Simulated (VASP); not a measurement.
# Magnetic order in a calculation of HoSb

HoSb, cubic, space group Fm3̄m (No. 225). Collinear spins, PBE+U in VASP. Red arrows stand for moments up, blue ones for moments down; the arrows' direction in space is only a way to draw them. Other atoms are drawn small. Thin lines mark a cell that repeats in the calculation.

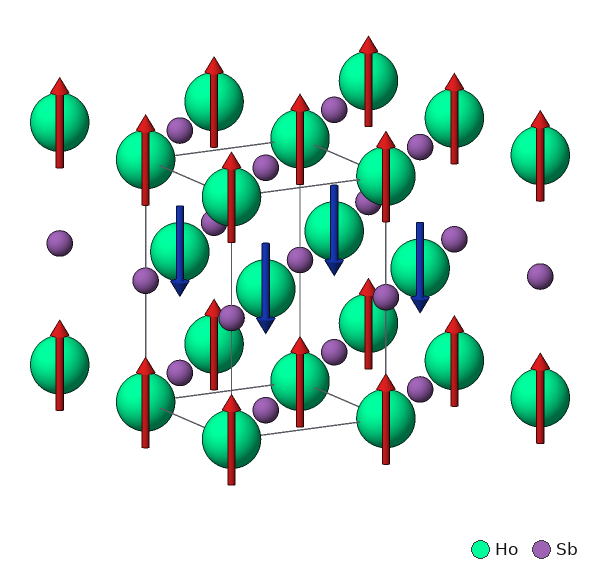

The Ho atoms carry 3.84 μB each, as VASP attributes them to the atoms. Counted once each, as many moments point up as down, so the order is antiferromagnetic; the picture shows some atoms more than once. Seen from any one Ho atom, of the 12 Ho at 4.33 Å, 4 are parallel and 8 antiparallel; all six Ho at 6.13 Å are parallel. One run doesn't tell whether another order has a lower energy.

Measured cost: 8.1 min on 4 MPI ranks of AMD EPYC 9R45 (Zen 5), shared host (VASP, SCF, PBE+U, spin-polarised, HoSb, 4 atoms, k-mesh 10×5×10, cutoff 420 eV).
